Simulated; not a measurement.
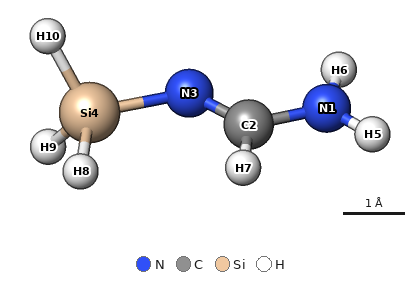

Figure 1. The input geometry (ball-and-stick view, seen at a tilt; atoms are numbered from 1 in the order of the input). Bond lengths as drawn: C–H 1.10 Å, C–N 1.27 to 1.35 Å, H–N 1.00 to 1.01 Å, H–Si 1.49 to 1.50 Å and N–Si 1.71 Å.

**Molecular dynamics, with input and output: CH6N2Si**

System: CH6N2Si, SMILES NC=N[SiH3].
Method: RKS BLYP-d3bjatm/6-31G*.

The geometry comes from this level: PBE0-D4/def2-TZVP. Figures and captions count atoms from 1; the log counts them from 0 in places.

## Input
```yaml
crystal:
  periodic: [false, false, false]
  atoms:
    - {symbol: N, position_ang: [-0.904385, 1.545743, -1.131544]}
    - {symbol: C, position_ang: [-0.275095, 0.444580, -0.670813]}
    - {symbol: N, position_ang: [-0.082113, 0.217071, 0.561368]}
    - {symbol: Si, position_ang: [0.714353, -1.170794, 1.178320]}
    - {symbol: H, position_ang: [-1.045678, 1.694199, -2.112303]}
    - {symbol: H, position_ang: [-1.244714, 2.224870, -0.472720]}
    - {symbol: H, position_ang: [0.047600, -0.224982, -1.484263]}
    - {symbol: H, position_ang: [1.158865, -2.097685, 0.087627]}
    - {symbol: H, position_ang: [-0.196742, -1.919295, 2.084568]}
    - {symbol: H, position_ang: [1.910909, -0.764805, 1.962660]}
basis:
  gaussian: {orbitals: "6-31G*"}
hamiltonian: {xc: {name: BLYP}, dispersion: d3bjatm}
md: {timestep: 1 fs, n_steps: 30, ensemble: nvt_langevin, temperature: 1500, initial_velocities: maxwell_boltzmann, friction: 0.01, seed: 635}
```

Run on 2 threads of Intel Xeon, 15 GiB of memory available, shared host.

Launch command:
```bash
dft run in.yaml --threads 2 --pin off --events-out ev --progress --plain --max-ram 4352MiB
```

## Output
```
Functional definition: BLYP
  name "BLYP"
  cite "Becke, Phys. Rev. A 38, 3098 (1988) doi:10.1103/PhysRevA.38.3098"
  cite "Lee, Yang & Parr, Phys. Rev. B 37, 785 (1988) doi:10.1103/PhysRevB.37.785"
  parameter beta = 0.0042
  parameter a = 0.04918
  parameter b = 0.132
  parameter c = 0.2533
  parameter d = 0.349
  exchange = b88_x(beta = beta)
  correlation = lyp_c(a = a, b = b, c = c, d = d)
997 factors; their error is unknown
mean field evaluation 1: about -11979.1639 eV, gradient 7.2e1 eV
mean field evaluation 2: about -11939.9969 eV, gradient 1.4e2 eV
mean field evaluation 4: about -11989.4583 eV, gradient 1.8e1 eV
mean field evaluation 8: about -11990.1459 eV, gradient 3.1e-1 eV
mean field evaluation 16: about -11990.0725 eV, gradient 1.3e-4 eV
mean field -11990.07245889 eV, -440.6270357010 hartree, gradient 2.1e-5 eV, S^2 0.000000; 0 other end points of the search recorded, 0 dependent functions left out
the calculation of the forces begins
reference -11990.07277752 eV, -440.6270474107 hartree; 20, 20 occupied and 56, 56 virtual orbitals, 997 factors
md step     0: t =     0.00 fs  T =  1350.0 K  F+E_penalty+E_count = -11990.46377418 eV  E_kin = 1.745010 eV  (27 SCF iters)
these checks for a lower state are left out or cut short: starts, cluster_reference, orbital_swaps, neighbouring_geometries, increment
997 factors; their error is unknown
mean field -11989.92757353 eV, -440.6217112623 hartree, gradient 6.3e-6 eV, S^2 0.000000; 0 other end points of the search recorded, 0 dependent functions left out
the calculation of the forces begins
reference -11989.92789158 eV, -440.6217229507 hartree; 20, 20 occupied and 56, 56 virtual orbitals, 997 factors
md step     1: t =     1.00 fs  T =  1435.3 K  F+E_penalty+E_count = -11990.31824924 eV  E_kin = 1.855268 eV  (31 SCF iters, 3 dispersion substeps)
[... from here on the SCF iterations and repeated set-up lines of each step are left out, up to the last step ...]
md step     2: t =     2.00 fs  T =  1054.9 K  F+E_penalty+E_count = -11989.94457383 eV  E_kin = 1.363513 eV  (30 SCF iters, 3 dispersion substeps)
md step     3: t =     3.00 fs  T =   814.2 K  F+E_penalty+E_count = -11989.61372629 eV  E_kin = 1.052468 eV  (31 SCF iters, 3 dispersion substeps)
md step     4: t =     4.00 fs  T =   821.8 K  F+E_penalty+E_count = -11989.53198332 eV  E_kin = 1.062241 eV  (33 SCF iters, 3 dispersion substeps)
md step     5: t =     5.00 fs  T =  1101.4 K  F+E_penalty+E_count = -11989.72310357 eV  E_kin = 1.423725 eV  (32 SCF iters, 3 dispersion substeps)
md step     6: t =     6.00 fs  T =  1196.9 K  F+E_penalty+E_count = -11989.86306182 eV  E_kin = 1.547177 eV  (32 SCF iters, 3 dispersion substeps)
md step     7: t =     7.00 fs  T =  1164.7 K  F+E_penalty+E_count = -11989.73882426 eV  E_kin = 1.505549 eV  (31 SCF iters, 3 dispersion substeps)
md step     8: t =     8.00 fs  T =  1192.5 K  F+E_penalty+E_count = -11989.65908519 eV  E_kin = 1.541441 eV  (30 SCF iters, 3 dispersion substeps)
md step     9: t =     9.00 fs  T =  1256.1 K  F+E_penalty+E_count = -11989.83578988 eV  E_kin = 1.623586 eV  (31 SCF iters, 3 dispersion substeps)
md step    10: t =    10.00 fs  T =  1355.2 K  F+E_penalty+E_count = -11989.92755439 eV  E_kin = 1.751706 eV  (32 SCF iters, 3 dispersion substeps)
md step    11: t =    11.00 fs  T =  1188.2 K  F+E_penalty+E_count = -11989.77831336 eV  E_kin = 1.535820 eV  (32 SCF iters, 3 dispersion substeps)
md step    12: t =    12.00 fs  T =  1075.7 K  F+E_penalty+E_count = -11989.54620431 eV  E_kin = 1.390471 eV  (33 SCF iters, 3 dispersion substeps)
md step    13: t =    13.00 fs  T =   942.8 K  F+E_penalty+E_count = -11989.40882489 eV  E_kin = 1.218695 eV  (33 SCF iters, 3 dispersion substeps)
md step    14: t =    14.00 fs  T =   934.8 K  F+E_penalty+E_count = -11989.43486077 eV  E_kin = 1.208259 eV  (31 SCF iters, 3 dispersion substeps)
md step    15: t =    15.00 fs  T =   948.9 K  F+E_penalty+E_count = -11989.55115344 eV  E_kin = 1.226518 eV  (32 SCF iters, 3 dispersion substeps)
md step    16: t =    16.00 fs  T =   989.8 K  F+E_penalty+E_count = -11989.56090501 eV  E_kin = 1.279468 eV  (31 SCF iters, 3 dispersion substeps)
md step    17: t =    17.00 fs  T =  1031.6 K  F+E_penalty+E_count = -11989.44413510 eV  E_kin = 1.333416 eV  (29 SCF iters, 3 dispersion substeps)
md step    18: t =    18.00 fs  T =  1193.7 K  F+E_penalty+E_count = -11989.62358349 eV  E_kin = 1.542971 eV  (32 SCF iters, 3 dispersion substeps)
md step    19: t =    19.00 fs  T =  1237.9 K  F+E_penalty+E_count = -11989.76023234 eV  E_kin = 1.600092 eV  (31 SCF iters, 3 dispersion substeps)
md step    20: t =    20.00 fs  T =  1118.0 K  F+E_penalty+E_count = -11989.50617170 eV  E_kin = 1.445188 eV  (32 SCF iters, 3 dispersion substeps)
md step    21: t =    21.00 fs  T =   863.7 K  F+E_penalty+E_count = -11989.22114729 eV  E_kin = 1.116410 eV  (32 SCF iters, 3 dispersion substeps)
md step    22: t =    22.00 fs  T =   742.8 K  F+E_penalty+E_count = -11989.14943454 eV  E_kin = 0.960173 eV  (31 SCF iters, 3 dispersion substeps)
md step    23: t =    23.00 fs  T =   843.0 K  F+E_penalty+E_count = -11989.26862003 eV  E_kin = 1.089726 eV  (32 SCF iters, 3 dispersion substeps)
md step    24: t =    24.00 fs  T =  1020.5 K  F+E_penalty+E_count = -11989.48413932 eV  E_kin = 1.319129 eV  (31 SCF iters, 3 dispersion substeps)
md step    25: t =    25.00 fs  T =  1183.5 K  F+E_penalty+E_count = -11989.63301693 eV  E_kin = 1.529830 eV  (31 SCF iters, 3 dispersion substeps)
md step    26: t =    26.00 fs  T =  1216.4 K  F+E_penalty+E_count = -11989.57144291 eV  E_kin = 1.572363 eV  (31 SCF iters, 3 dispersion substeps)
md step    27: t =    27.00 fs  T =  1158.1 K  F+E_penalty+E_count = -11989.44085883 eV  E_kin = 1.496942 eV  (30 SCF iters, 3 dispersion substeps)
md step    28: t =    28.00 fs  T =  1123.9 K  F+E_penalty+E_count = -11989.53419224 eV  E_kin = 1.452728 eV  (31 SCF iters, 3 dispersion substeps)
md step    29: t =    29.00 fs  T =  1059.1 K  F+E_penalty+E_count = -11989.56734689 eV  E_kin = 1.368994 eV  (32 SCF iters, 3 dispersion substeps)
these checks for a lower state are left out or cut short: starts, cluster_reference, orbital_swaps, neighbouring_geometries, increment
997 factors; their error is unknown
mean field -11988.98674250 eV, -440.5871363599 hartree, gradient 1.3e-5 eV, S^2 0.000000; 0 other end points of the search recorded, 0 dependent functions left out
the calculation of the forces begins
reference -11988.98705744 eV, -440.5871479336 hartree; 20, 20 occupied and 56, 56 virtual orbitals, 997 factors
997 factors; their error is unknown
mean field evaluation 256: about -11988.9867 eV, gradient 1.3e-5 eV
mean field -11988.98674250 eV, -440.5871363599 hartree, gradient 1.3e-5 eV, S^2 0.000000; 1 other end points of the search recorded, 0 dependent functions left out
the calculation of the forces begins
reference -11988.98705744 eV, -440.5871479336 hartree; 20, 20 occupied and 56, 56 virtual orbitals, 997 factors
md step    30: t =    30.00 fs  T =  1012.3 K  F+E_penalty+E_count = -11989.36670067 eV  E_kin = 1.308492 eV  (51 SCF iters, 3 dispersion substeps)
```

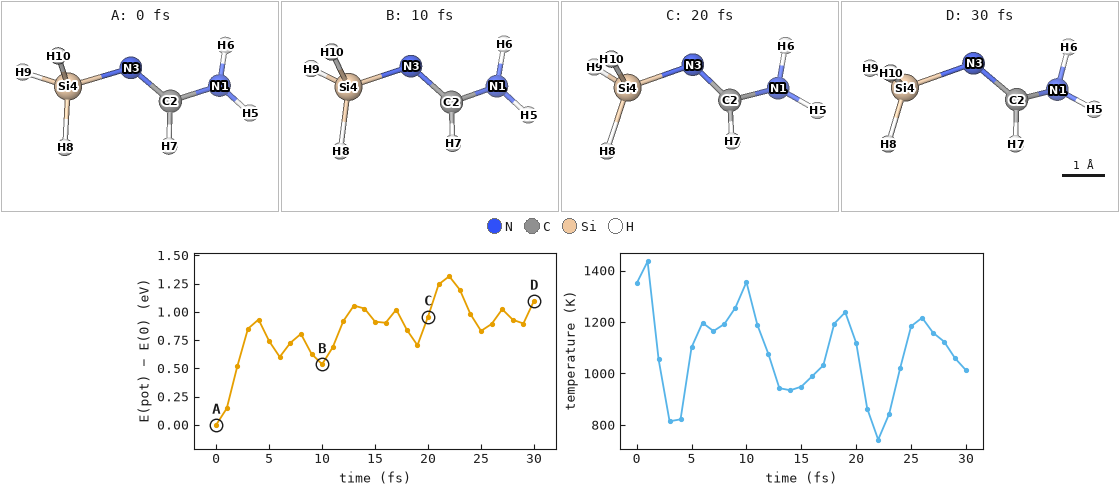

Figure 2. Frames of the molecular dynamics (ball-and-stick, seen at a tilt) above the curves, on which the letters mark them. The trajectory kept here has 31 frames over 30 fs. The temperature starts at 1350 K, ranges from 743 to 1435 K and averages 1046 K over the second half. The potential energy ends 1.097 eV above its first value. After an unweighted best fit of the last frame on the first, the root-mean-square displacement is 0.27 Å.

```
Total energy: -11989.36701561 eV, -440.6011111387 hartree
Atom 0 at    -0.799468     1.743260    -0.977715 Å, force     2.022782     3.119798    -1.401431 eV/Å
Atom 1 at     0.036301     0.713485    -0.607863 Å, force    -0.840640    -2.862495     4.250045 eV/Å
Atom 2 at     0.107009     0.285217     0.693147 Å, force     0.264107    -0.071352    -3.468138 eV/Å
Atom 3 at     0.469274    -1.465211     1.098024 Å, force     1.608494     1.778408    -0.624650 eV/Å
Atom 4 at    -0.281583     2.206826    -1.821786 Å, force    -1.490961    -0.586879     1.116407 eV/Å
Atom 5 at    -0.862815     2.515898    -0.253325 Å, force    -0.220890    -1.097441    -0.390018 eV/Å
Atom 6 at     0.319566     0.104906    -1.479049 Å, force     0.386869    -0.026944    -0.095345 eV/Å
Atom 7 at     0.830950    -2.553949     0.184484 Å, force    -0.675435    -0.346800    -1.345664 eV/Å
Atom 8 at    -0.655713    -1.847884     1.873939 Å, force    -0.996269    -0.516670     0.997463 eV/Å
Atom 9 at     1.834900    -1.677472     1.672628 Å, force    -0.058058     0.610376     0.961331 eV/Å
Dipole moment:     0.025022     0.437934    -0.500018 e Å
```

## Trajectory as extended XYZ (Å, eV, eV/Å), 10 of the 31 frames kept, from step=0 to step=30
```
10
Properties=species:S:1:pos:R:3:forces:R:3 step=0 time_fs=0.0 energy=-11990.46377 temperature=1350.0
N    -0.9044    1.5457   -1.1315   -0.1740   0.3093  -0.2128
C    -0.2751    0.4446   -0.6708    0.1475  -0.3476  -0.7529
N    -0.0821    0.2171    0.5614   -0.0259   0.1745   1.2585
Si    0.7144   -1.1708    1.1783    0.1352  -0.2324   0.1465
H    -1.0457    1.6942   -2.1123   -0.1128   0.1378  -0.5984
H    -1.2447    2.2249   -0.4727   -0.2098   0.4147   0.3659
H     0.0476   -0.2250   -1.4843    0.0794  -0.1774  -0.3286
H     1.1589   -2.0977    0.0876    0.0857  -0.1690  -0.1298
H    -0.1967   -1.9193    2.0846   -0.0867  -0.1231   0.1331
H     1.9109   -0.7648    1.9627    0.1613   0.0132   0.1186
10
Properties=species:S:1:pos:R:3:forces:R:3 step=3 time_fs=3.0 energy=-11989.61373 temperature=814.2
N    -0.8698    1.5620   -1.0898   -1.1891   1.9550  -2.8823
C    -0.2491    0.4548   -0.6176   -0.4681   0.5293 -10.0261
N    -0.0866    0.2449    0.5326    1.8738  -2.3500   8.8272
Si    0.6932   -1.1868    1.1588   -0.4441  -1.0127   0.0883
H    -1.0252    1.7185   -2.1766    0.4209  -0.3150   3.0197
H    -1.1610    2.2911   -0.4055    0.1093  -0.5253  -0.7145
H     0.1024   -0.1988   -1.5786   -0.4968   0.6882   1.6006
H     1.0112   -2.2107   -0.0475   -0.0614   0.8878   1.0634
H    -0.3325   -1.8769    2.0945    0.6138   0.2503  -0.4655
H     1.9109   -0.8641    2.0311   -0.3582  -0.1074  -0.5108
10
Properties=species:S:1:pos:R:3:forces:R:3 step=7 time_fs=7.0 energy=-11989.73882 temperature=1164.7
N    -0.8459    1.5977   -1.0454   -0.0245  -0.2181   2.1647
C    -0.2183    0.4919   -0.6379   -0.3871   1.1593  -1.2779
N    -0.0769    0.2552    0.5702    1.2866  -1.3250   3.6187
Si    0.6673   -1.2155    1.1415   -1.8041  -1.1250  -0.0706
H    -0.9526    1.7300   -1.9672   -0.6175   1.1045  -4.3274
H    -1.0409    2.3011   -0.3828   -0.5399   1.1240   0.9168
H     0.1418   -0.0411   -1.4733    0.6598  -1.5844  -1.4275
H     0.7669   -2.2946   -0.0920    0.4433   1.0032   1.2305
H    -0.4693   -1.7943    2.0418    0.8662   0.0358  -0.3683
H     1.8257   -0.9600    2.0733    0.1172  -0.1744  -0.4590
10
Properties=species:S:1:pos:R:3:forces:R:3 step=10 time_fs=10.0 energy=-11989.92755 temperature=1355.2
N    -0.8381    1.6300   -1.0105   -1.0504   2.1699  -1.4968
C    -0.1900    0.5337   -0.6598    0.7225  -0.7083   3.7803
N    -0.0513    0.2517    0.6241    0.4229   0.6087  -1.8569
Si    0.6451   -1.2418    1.1243   -2.2375  -0.9167   0.2364
H    -0.9264    1.8386   -2.0176    0.0057   0.3377   0.6961
H    -0.9680    2.3586   -0.2897   -0.2126  -0.3738  -0.5267
H     0.2381   -0.0112   -1.4617    0.3397  -1.1209  -1.2766
H     0.6006   -2.3052   -0.0200    0.8323   0.4885   0.4860
H    -0.5215   -1.7504    1.9617    0.5035  -0.2802   0.1306
H     1.7428   -1.0475    2.0924    0.6740  -0.2050  -0.1724
10
Properties=species:S:1:pos:R:3:forces:R:3 step=13 time_fs=13.0 energy=-11989.40883 temperature=942.8
N    -0.8294    1.6635   -0.9916   -0.9447   2.8235  -3.3014
C    -0.1503    0.5635   -0.6463    1.9381  -2.3298   2.0765
N    -0.0213    0.2567    0.6639    0.2226   1.4052  -3.7584
Si    0.6224   -1.2748    1.1078   -1.6430   0.4437   1.0955
H    -0.9130    1.9973   -2.0719    0.4430  -0.9729   3.3114
H    -0.9228    2.4052   -0.2583   -0.1411  -0.7786  -0.7362
H     0.3528   -0.0565   -1.5401   -1.2747   1.0365   1.4318
H     0.4949   -2.3071    0.0969    0.9615  -0.6841  -1.0233
H    -0.5555   -1.7016    1.8575   -0.3642  -0.6651   0.9685
H     1.6948   -1.1275    2.0999    0.8026  -0.2784  -0.0644
10
Properties=species:S:1:pos:R:3:forces:R:3 step=17 time_fs=17.0 energy=-11989.44413 temperature=1031.6
N    -0.8248    1.7154   -1.0033    1.0118  -4.3618   5.7598
C    -0.0768    0.5711   -0.5922   -0.3714   0.8264  -0.8666
N     0.0067    0.2777    0.6774    0.6808   0.3646  -2.0629
Si    0.5944   -1.3126    1.0965   -1.3569  -0.0757   0.6085
H    -0.8486    2.0982   -1.8268    0.3286   2.1531  -6.6077
H    -0.8982    2.3987   -0.2983   -0.4053   0.9488   1.5506
H     0.3826   -0.0189   -1.4910   -0.8401   0.6787   1.1724
H     0.4622   -2.4452    0.1114    0.8478   0.2361  -0.4520
H    -0.6058   -1.6817    1.8344   -0.3921  -0.5767   0.9997
H     1.7343   -1.2459    2.0336    0.4967  -0.1935  -0.1017
10
Properties=species:S:1:pos:R:3:forces:R:3 step=20 time_fs=20.0 energy=-11989.50617 temperature=1118.0
N    -0.8152    1.7328   -0.9915    0.7878   0.6979  -0.1878
C    -0.0194    0.5760   -0.5517   -2.8473   4.4082  -2.0461
N     0.0161    0.2960    0.6603    1.2274  -1.4255   2.0881
Si    0.5645   -1.3392    1.0883   -1.6898  -1.0667   0.9440
H    -0.7886    2.2310   -1.9588    0.5468  -1.5184   1.8250
H    -0.8696    2.4447   -0.2309   -0.2277  -0.5687  -0.4887
H     0.3260    0.0712   -1.3812    1.0511  -1.7232  -2.1715
H     0.5265   -2.5936    0.0816    0.4902   1.3663   0.3628
H    -0.7302   -1.7055    1.8736    1.0276  -0.1135   0.0371
H     1.8196   -1.3232    1.9538   -0.3662  -0.0565  -0.3629
10
Properties=species:S:1:pos:R:3:forces:R:3 step=23 time_fs=23.0 energy=-11989.26862 temperature=843.0
N    -0.8040    1.7455   -0.9817    1.2354   1.2801  -1.1690
C     0.0172    0.6072   -0.5278   -2.1146   2.8496  -6.4474
N     0.0314    0.3052    0.6535    1.3360  -2.4339   4.1784
Si    0.5343   -1.3714    1.0868   -1.4136  -0.9847   1.0640
H    -0.6712    2.2651   -1.9975    0.1532  -1.8706   3.0462
H    -0.8351    2.4611   -0.2140   -0.2467  -0.5078  -0.7231
H     0.3304    0.0388   -1.4375    0.1996  -0.0655   0.3096
H     0.6416   -2.6590    0.1244   -0.0125   1.4771   0.2343
H    -0.8160   -1.7391    1.8893    1.5711   0.0880  -0.3473
H     1.8655   -1.4080    1.8575   -0.7080   0.1677  -0.1457
10
Properties=species:S:1:pos:R:3:forces:R:3 step=27 time_fs=27.0 energy=-11989.44086 temperature=1158.1
N    -0.7989    1.7532   -0.9902   -0.1326  -2.6088   4.6051
C     0.0355    0.6706   -0.5641   -1.3822  -1.3811  -1.5558
N     0.0735    0.2978    0.6761    0.8755  -1.0629  -0.9735
Si    0.4947   -1.4269    1.0933    0.3943   0.5027   0.3358
H    -0.4833    2.1518   -1.7660    1.7476   2.1921  -4.9801
H    -0.8239    2.4707   -0.2739   -0.4434   0.2396   0.6535
H     0.3390   -0.0028   -1.5317   -0.3047   1.3705   1.8221
H     0.7923   -2.6239    0.2067   -0.5395   0.4761  -0.7153
H    -0.7592   -1.7698    1.8396    0.3683  -0.2203   0.3061
H     1.8690   -1.5586    1.7422   -0.5833   0.4920   0.5020
10
Properties=species:S:1:pos:R:3:forces:R:3 step=30 time_fs=30.0 energy=-11989.36670 temperature=1012.3
N    -0.7995    1.7433   -0.9777    2.0228   3.1198  -1.4014
C     0.0363    0.7135   -0.6079   -0.8406  -2.8625   4.2500
N     0.1070    0.2852    0.6931    0.2641  -0.0714  -3.4681
Si    0.4693   -1.4652    1.0980    1.6085   1.7784  -0.6247
H    -0.2816    2.2068   -1.8218   -1.4910  -0.5869   1.1164
H    -0.8628    2.5159   -0.2533   -0.2209  -1.0974  -0.3900
H     0.3196    0.1049   -1.4790    0.3869  -0.0269  -0.0953
H     0.8309   -2.5539    0.1845   -0.6754  -0.3468  -1.3457
H    -0.6557   -1.8479    1.8739   -0.9963  -0.5167   0.9975
H     1.8349   -1.6775    1.6726   -0.0581   0.6104   0.9613
```

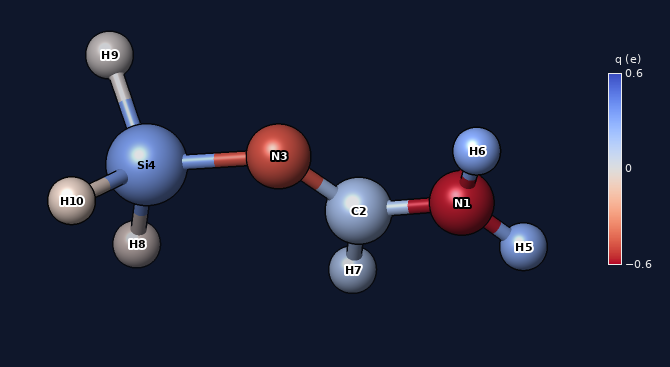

Figure 3. Mulliken charges, as the colour of each atom (ball-and-stick view, seen at a tilt; atoms are numbered from 1 in the order of the input). By element: N −0.57 to −0.47, C +0.16, Si +0.32 and H −0.07 to +0.31 e.

## Results in brief

| quantity | value |
| --- | --- |
| outcome | finished |
| mean temperature over the second half | 1046 K |
| trajectory | 30 steps, 30 fs |
| ensemble | nvt_langevin |
| temperature in the input | 1500 K |
| time step | 1 fs |
| potential energy (last step) | −11989.3670 eV |
| mean-field energy (last step) | −11988.9871 eV |
| dispersion energy (last step) | −0.3800 eV |
| SCF solution under orbital rotations (last step) | stable |
| largest force (length of the vector) (last step) | 5.193 eV/Å |
| dipole moment (last step) | 3.19 D |
| wall time | 20 s (CPU time 37 s) |
| peak memory | 0.16 GiB |

So short a trajectory is not equilibrated. The logged temperature at the start can lie below the typed one, since it is counted over all degrees of freedom. The temperature stays far from the 1500 K of the thermostat over the second half: the run isn't equilibrated.
